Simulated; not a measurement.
# YFe₂: which moments are parallel?

YFe₂ in the cubic space group Fd3̄m. Collinear spins, LDA. Red arrows stand for moments up, blue ones for moments down; the arrows' direction in space is only a way to draw them. Other atoms are drawn small. Thin lines mark a cell that repeats in the calculation.

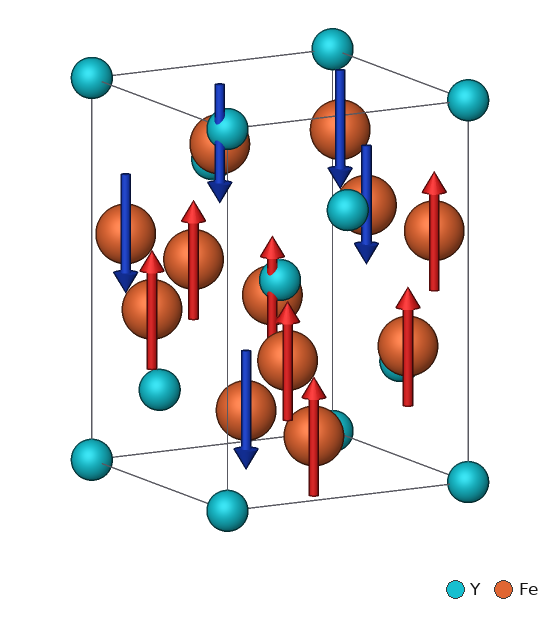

The Fe atoms carry 1.60 to 1.77 μB each, as the program attributes them to the atoms. Counted once each, as many moments point up as down, so the order is antiferromagnetic; the picture shows some atoms more than once. One run doesn't tell whether another order has a lower energy.

Cost of the run (SCF, LDA, spin-polarised, YFe2, 12 atoms, k-mesh 10×5×10, cutoff 420 eV): 2.9 min of wall time on 4 threads of Arm Neoverse V1, shared host.
